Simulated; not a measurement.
# H_i in BP: formation energy and charge states

An H interstitial, placed at a bond centre next to P (H_i) in BP (F4̄3m), in a supercell of 54 atoms. The total energies were computed with r²SCAN. Formation energies are given with chemical potentials of the pure elements. Each straight piece belongs to one charge state, whose charge is the slope; dots mark the transition levels.

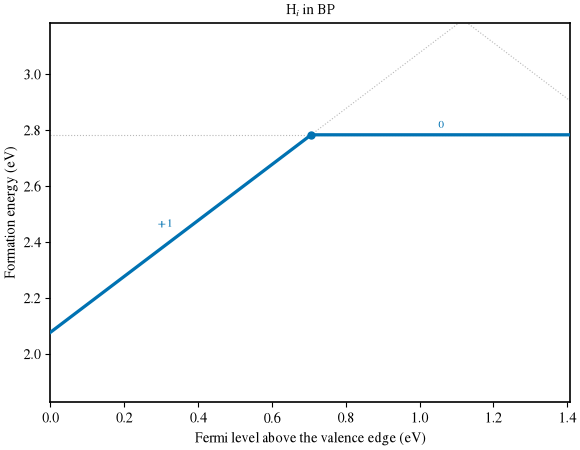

From the valence edge to the conduction edge the lowest charge state goes +1 → 0. The transition level is ε(+1/0) = 0.71 eV above the valence edge. ε(0/−1) lies less than 0.2 eV outside the gap, too little to rule it out inside.

```
charge state  formation energy at the valence edge (eV)  at the conduction edge (eV)
          +1                                       2.08                         3.49
           0                                       2.78                         2.78
          −1                                       4.31                         2.90
```

Charge states from +1 to −1 were run. Only this site was run; in some charge states another one may be lower. The corrections for finite cell size reach 0.28 eV. The gap is 1.41 eV in r²SCAN, as a rule still less than the measured one. H is taken from the pure element. If one of its compounds is more stable under these conditions, the defect costs more, by the same amount in every charge state.

Measured cost of this study's runs, whether or not they are used above, all on 4 threads of Arm Neoverse V1, shared host:

| run | level | formula | atoms | charge | k-mesh | cutoff | runs | wall time |
| --- | --- | --- | --- | --- | --- | --- | --- | --- |
| relaxation of atoms | r2SCAN | B27P27H | 55 | -1 | 2×2×2 | 500 eV | 1 | 3.5 min |
| relaxation of atoms | r2SCAN, spin-polarised | B27P27H | 55 | 0 | 2×2×2 | 500 eV | 1 | 9.1 min |
| relaxation of atoms | r2SCAN | B27P27H | 55 | +1 | 2×2×2 | 500 eV | 1 | 5.4 min |
| relaxation of atoms | r2SCAN, spin-polarised | B27P27H | 55 | -1 | 2×2×2 | 500 eV | 1 | 9.1 min |
| relaxation of atoms | r2SCAN | BP | 2 | 0 | 6×6×6 | 500 eV | 1 | 1.2 s |
| SCF, from a saved state | r2SCAN | B27P27H | 55 | -1 | 2×2×2 | 500 eV | 1 | 39 s |
| SCF, from a saved state | r2SCAN, spin-polarised | B27P27H | 55 | 0 | 2×2×2 | 500 eV | 3 | 98 s to 2 min each |
| SCF and fields at the nuclei, from a saved state | r2SCAN, spin-polarised | B27P27H | 55 | 0 | 2×2×2 | 500 eV | 1 | 57 s |
| SCF, from a saved state | r2SCAN | B27P27H | 55 | +1 | 2×2×2 | 500 eV | 1 | 27 s |
| SCF and fields at the nuclei, from a saved state | r2SCAN, spin-polarised | B27P27H | 55 | -1 | 2×2×2 | 500 eV | 1 | 56 s |
| SCF and bands | r2SCAN | BP | 2 | 0 | 6×6×6 | 500 eV | 1 | 2 s |
| place-levels (post-processing) | r2SCAN | B27P27H | 55 | 0 | – | – | 1 | 0.47 s |

Each time is that of one step. Some steps read the files of earlier runs, which need not all be listed here.
